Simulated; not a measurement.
# The hydrogen on a lattice site H_O in Al2O3 (R-3c) at charge +1, part 2 of 2

One charge state (+1) of a hydrogen on a lattice site in Al2O3 (R-3c), run in a cell of 80 host atoms with 1 O taken out and 1 H put in.

Plane-wave PAW DFT, PBEsol; relaxation and single points of a defect supercell at fixed charge in a uniform background.

So far: The starting structure; Relaxing the atoms, PBEsol.

## (3) Levels and charges at this geometry

Level of this step: plane-wave PAW DFT, PBEsol; single point of a charged defect supercell on the structure relaxed with PBEsol.

The relaxed structure is kept and the sampling changed to a 2×2×2 shifted mesh. This run also reports how far each state near the gap is spread.

The sampling is now a 2×2×2 shifted mesh.

The input, qp1.point/input.yaml:

```yaml
crystal:
  checkpoint: "../qp1.relax.run"
  host: checkpoint
total_charge: 1
basis:
  ecutwfc: 420
  xc_grid: 2
hamiltonian:
  xc: pbesol
kpoints:
  mp_grid: { grid: [2, 2, 2], shift: [0.5, 0.5, 0.5] }
scf:
  occupations: { method: fermi_dirac, width: 0.01 }
  max_iter: 60
output:
  forces: true
  eigenvalues: true
  charged_corrections:
    epsilon: [3.3, 3.3, 3.26]
    static_epsilon: [9.72, 9.72, 11.81]
    defect_position: [0.625, 0.278073, 0.471927]
  eigenstates: { localisation: true }
  populations: true
  band_densities: [{ bands: [v1, v1] }, { bands: [c1, c1] }]
  write_density: true
  write_potential: true
  volumetric_format: npy
  elf: true
checkpoint:
  read: "../qp1.relax.run"
  write: "../qp1.point.run"
  compress: false
  write_wavefunctions: false
  write_every: 100000
```

Launch:

```console
$ dft run input.yaml --threads 8 --pin off --max-ram 22609MiB --backend cpu --events-out ev --progress --plain --runs-dir out
```

Numbers of over 12 decimals in the logs are rounded to 6 here.

Output:

```text
[...]
crystal.checkpoint: the structure is that of <dir>, a `relax` run, at its step 5: its result, under pbesol at a charge of 1 e; 80 atoms read, 0 with a starting moment; crystal.structure_sha256 for this input is
[...]
Crystal: 80 atoms, lattice volume = 684.980 Å³
Basis set: ecut = 420 eV, 13367 PW (Γ), exchange–correlation on 144×144×144 points (8 copies of the dense FFT grid, shifted against one another)
Bands: 269, of which v1, the nominal top of the filled ones, is band 189 counted from 1 (188 counted from 0)
Symmetry: 1 space group operations
[...]
k-points: 4 of 8 (time reversal used)
[...]
iter 1 solved again at ethr=2.67e-7 eV; its pass at ethr=3.10e-3 eV (dr2=1.01e-3 eV) is discarded
[...]
SCF iter   6: F=-43293.348396 eV  HF=-43293.348396 eV  |F-HF|=2.29e-9  |Δ(HF+E_count)|=   2.00e-8  Δρ=1.75e-6  dr2=1.90e-8  ethr=2.65e-11  ⟨swp⟩=17.5  Hψ=7900  notcnv=0
SCF 1 converged in 6 iterations: F = -43293.348396 eV  dr2 = 1.90e-8
[...]
SCF converged after 6 iterations
Free energy (F): -43293.348396 eV
[...]
Internal energy: -43293.348396 eV  (E = F + TS)
E sigma→0 (E₀):  -43293.348396 eV
Fermi energy:    10.564538 eV
[...]
--- Forces (eV/Å), atoms counted from 1 ---
  atom   1  Al    -0.00316668     0.00120024     0.00650238
  atom   2  Al     0.01094684     0.00279606     0.01443496
  [... 13 atoms left out ...]
  atom  16  O     -0.00514388    -0.01290717    -0.00936259
  [... 1 atom left out ...]
  atom  18  O     -0.00339856     0.00906490     0.00659213
  [... 22 atoms left out ...]
  atom  41  Al    -0.00781132    -0.00817730    -0.01488524
  [... 3 atoms left out ...]
  atom  45  O      0.00592789     0.00206922    -0.00202592
  [... 3 atoms left out ...]
  atom  49  H     -0.00560317     0.00886129     0.00060700
  [... 3 atoms left out ...]
  atom  53  Al    -0.00326758     0.00062502     0.01594278
  atom  54  Al     0.00130923     0.00306307    -0.01568698
  [... 3 atoms left out ...]
  atom  58  O     -0.00572642     0.00759474    -0.00604086
  [... 21 atoms left out ...]
  atom  80  O      0.01284003    -0.00118861     0.00878033
  max |Σ_I F_I| component: 7.63e-6 eV/Å
[...]
F Makov-Payne    = n/a  (the rows are of the electrons' constant alone; dft place-levels tells what screens the charge)
[...]
--- Band table (eV) ---
[...]
[... further k-points left out ...]
--- Löwdin populations: 80 sites ---
  site symbol       q [e]
     0     Al      1.7236
     1     Al      1.7769
  [... 13 atoms left out ...]
    15      O      6.7673
  [... 1 atom left out ...]
    17      O      6.7656
  [... 22 atoms left out ...]
    40     Al      1.7768
  [... 3 atoms left out ...]
    44      O      6.7753
  [... 3 atoms left out ...]
    48      H      1.2183
  [... 3 atoms left out ...]
    52     Al      1.7373
    53     Al      1.7373
  [... 3 atoms left out ...]
    57      O      6.7656
  [... 21 atoms left out ...]
    79      O      6.7673
  spilling = 0.008047 (of n_electrons = 378.000000)
--- Band densities, each state counted as filled ---
  window                                       electrons  max residual (eV)  cut levels
  bands: [v1, v1]                               2.000000             1.6e-9           0
  bands: [c1, c1]                               2.000000             1.2e-4           0
```

It took 34 s on 8 threads of Arm Neoverse V2, shared host; peak memory 3.6 GiB; 4.4 min of CPU time.

Reading the cycles: dr2 is the Hartree energy of the density residual (eV), the measure of convergence; HF is the Harris–Foulkes estimate of the energy, which meets the free energy F at convergence.

Under PBEsol at a 2×2×2 shifted mesh the largest force component on this structure is 0.02 eV/Å.

From eigenstates.tsv, first k-point; energies on the run's zero. The participation number counts the atoms that a state is spread over, of 80; bands count from 0.

```csv
spin,band,energy (eV),occupation,participation,largest share on,share
both,183,7.178,2.00,33.4,O27,0.07
both,184,7.206,2.00,45.4,O67,0.04
both,185,7.215,2.00,39.1,O19,0.05
both,186,7.249,2.00,35.3,O38,0.06
both,187,7.372,2.00,43.7,O66,0.04
both,188,7.376,2.00,47.0,O70,0.03
both,189,13.747,0.00,39.5,H49,0.10
both,190,14.105,0.00,16.9,H49,0.18
both,191,14.524,0.00,9.8,H49,0.25
both,192,14.995,0.00,20.6,H49,0.17
both,193,15.570,0.00,49.8,H49,0.08
```

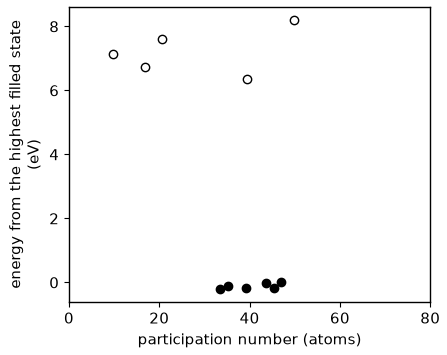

States next to the filling edge at the first k-point: energy against spread. Filled marks are occupied, open marks empty.

Under PBEsol at the first k-point of a 2×2×2 shifted mesh, the highest filled state is spread over 47 of 80 atoms, and the lowest empty one, 6.37 eV above it, is spread over 39 of 80 atoms.

Valence electrons by atom (Löwdin), nearest atoms first, with the excess over far atoms of the same element, which can also hold differences between inequivalent host sites (the log counts sites from 0):

```
atom  distance from the centre (Å)  electrons  excess
 H49                          0.11      1.218       -
Al41                          1.97      1.777   0.050
 Al2                          1.97      1.777   0.050
Al53                          2.07      1.737   0.011
Al54                          2.08      1.737   0.011
 O80                          2.46      6.767  -0.007
 O16                          2.46      6.767  -0.007
 O18                          2.59      6.766  -0.008
```

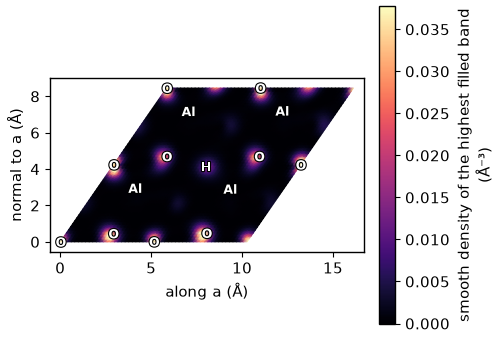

Smooth density of the highest filled band in the ac plane at fractional y = 0.278, through the centre, with atoms of Al and O and H within 0.45 Å of it.

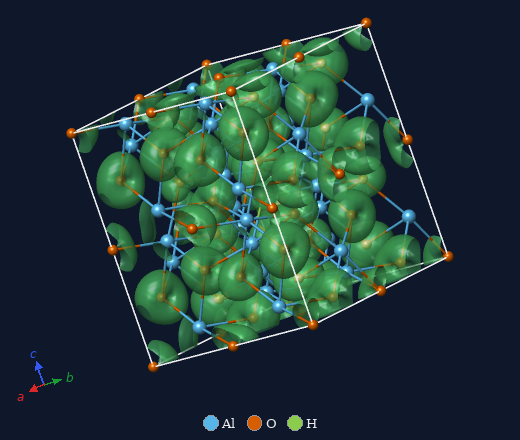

Surface of smooth density of the highest filled band = 0.0062 Å⁻³, which holds about 70 % of the integral of its size. Bonds to atoms that aren't drawn are left out.

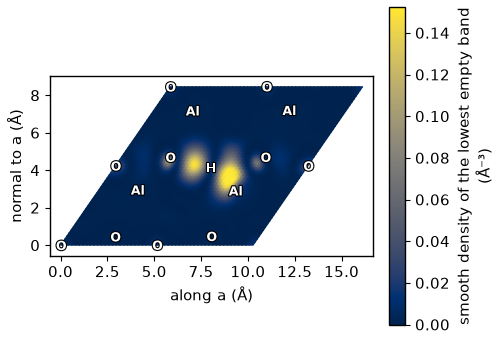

Smooth density of the lowest empty band in the ac plane at fractional y = 0.278, through the centre, with atoms of Al and O and H within 0.45 Å of it.

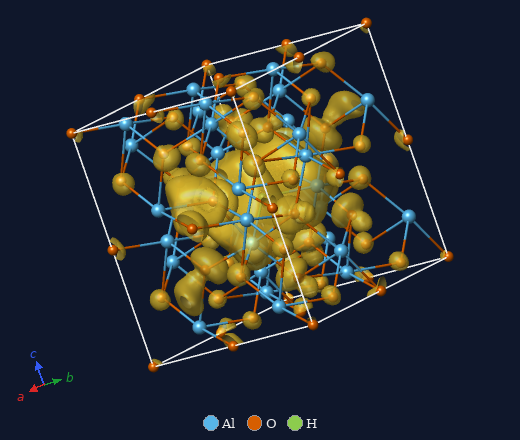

Surface of smooth density of the lowest empty band = 0.006 Å⁻³, which holds about 70 % of the integral of its size. Bonds to atoms that aren't drawn are left out.

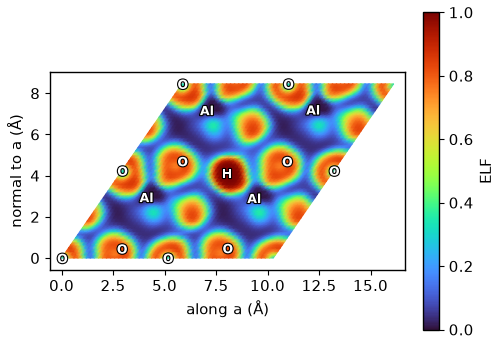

ELF in the ac plane at fractional y = 0.278, through the centre, with atoms of Al and O and H within 0.45 Å of it. It is the smooth field of the valence electrons, not physical close to the nuclei.

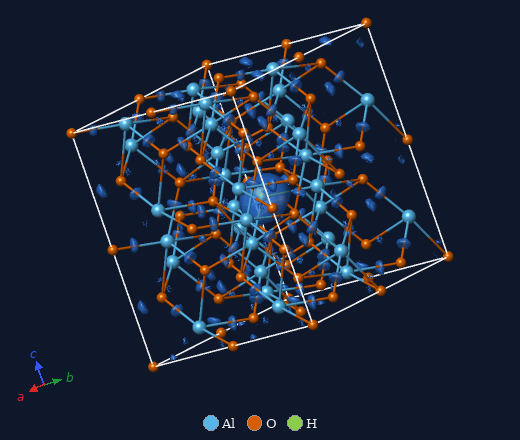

Surface of ELF = 0.85. Bonds to atoms that aren't drawn are left out.

From the caveats of place-levels on the PBEsol run of this state at a 2×2×2 shifted mesh, each cut to its opening words:

- charge +1: it parts from the run at its places by a charge that spreads by about 2.1 Å along one vector (1.4 Å or more is wide), by its potential at epsilon [3.3, 3.3, [...]

## (4) What came out

| Item | Value |
| --- | --- |
| charge | +1 |
| total moment | none, the run has no spin polarisation |
| energy gained in the first finished relaxation of this state as set up | 2.89 eV, from the randomly displaced start |
| largest displacement from the ideal sites | 0.11 Å |
| neighbours of H49 | Al 1.92, Al 1.92, Al 2.16, Al 2.16, O 2.56, O 2.56, O 2.62, O 2.62 Å |
| move of H49 off its site | 0.10 Å |
| highest filled state at the first k-point | spread over 47 of 80 atoms |
| lowest empty state at the first k-point | 6.37 eV above it, spread over 39 of 80 atoms |

At charge +1 the cell relaxes by 2.89 eV from its start (a figure that depends in part on that start) in its first finished relaxation; after the last one (PBEsol) atoms stand up to 0.11 Å from the ideal sites; at the first k-point the highest filled state is spread over 47 of 80 atoms and the lowest empty one lies 6.37 eV above it. place-levels (PBEsol) holds charge +1 at 0 μB, and puts (+2/+1) at 0.00 eV (with band filling) and (+1/0) at 5.76 eV above the valence top, with a gap of 6.03 eV. The energy fell by 2.891 eV from the randomly displaced start; against the sites as typed, Al41 ends farthest off, by 0.11 Å, once the mean shift is taken out. Against a neutral run at the same places, place-levels reads the difference in charge as wide (2.09 Å where it is widest against the cell, wide from 1.36 Å); the carrier so read can be that of either run. Keep in mind: PBEsol makes the gap too small and tends to spread out bound carriers.

[Logs are printed without paths, hosts, clocks, repeated set-up lines and the standing remarks that a program may print on its own settings, such as how far it seeks lower states.]

[Hosts, paths, dates, database ids (printed as entryN), source tags and the programs' standing remarks are cut or masked in the printed files.]

[A defect's name tells the site on which it was built; relaxed atoms can leave that site.]

[For some hosts the program warned that the k-mesh of the response run may be too coarse for force constants and the static dielectric constant; such warnings are not shown here.]
